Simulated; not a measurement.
The structure in question:

```cif
data_structure
_symmetry_space_group_name_H-M 'P 1'
_symmetry_Int_Tables_number 1
_cell_length_a 3.9039
_cell_length_b 3.9039
_cell_length_c 6.8043
_cell_angle_alpha 90.000
_cell_angle_beta 90.000
_cell_angle_gamma 120.000
_cell_volume 89.81
loop_
_atom_site_label
_atom_site_type_symbol
_atom_site_fract_x
_atom_site_fract_y
_atom_site_fract_z
_atom_site_occupancy
Sn1 Sn 0.33333 0.66667 0.00043 1
Se1 Se 0.00000 0.00000 0.72501 1
S1 S 0.66667 0.33333 0.29343 1
Mg1 Mg 0.33333 0.66667 0.48113 1
```

Q: Work out the structure from the coordinates.

A: Formula: MgSnSeS. The symmetry is that of P3m1 (No. 156), on a primitive hexagonal lattice. The cell has 4 atoms, namely 1 Mg, 1 Sn, 1 Se, 1 S. The neighbours of Sn are three Se and three S in a distorted octahedral arrangement (2.93 Å to Se, 3.01 Å to S). About every Se there are three Sn and three Mg in a distorted trigonal prismatic arrangement (2.93 Å to Sn, 2.80 Å to Mg). Around each S lie three Sn and three Mg in a distorted trigonal prismatic arrangement (3.01 Å to Sn, 2.59 Å to Mg). Mg is coordinated by three Se and three S in a distorted octahedral arrangement (2.80 Å to Se, 2.59 Å to S). The bonds build a three-dimensional framework.

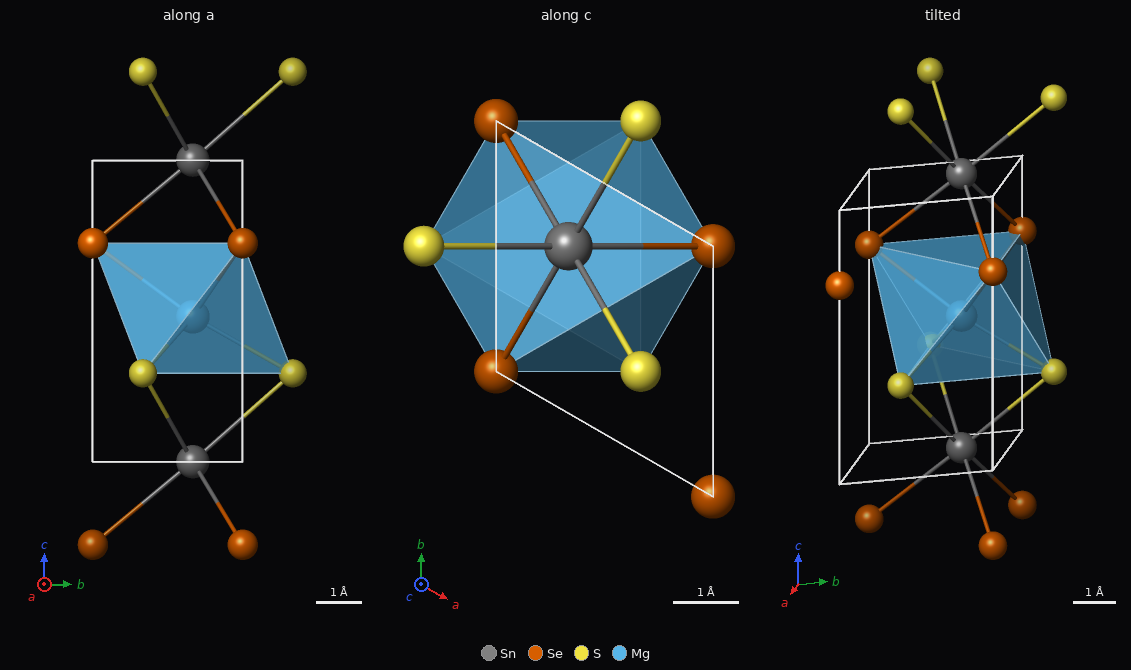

The figure gives a polyhedral picture of the atoms, viewed along the a axis, along the c axis and slightly off an axis. The conventional unit cell is outlined; an atom on or near a face, edge or corner is repeated at each equivalent position. Some atoms of the next cells are drawn as well.

The model was built from a structure listed in the Materials Project. The geometry comes from a coarse first relaxation with DFT PBE+D3(BJ), scalar-relativistic, plane waves, PAW.

Time and hardware: the PBE+D3(BJ) cell relaxation behind this (4 atoms in its input) needed 30 s of wall time on 2 threads of Arm Neoverse V2, with a peak memory of 0.42 GiB. The command was `dft run input.yaml --threads 2 --pin off --max-ram 5120MiB --backend cpu --events-out ev --progress --plain --runs-dir out`. The host was shared, so the time is rough. The program was a development build.
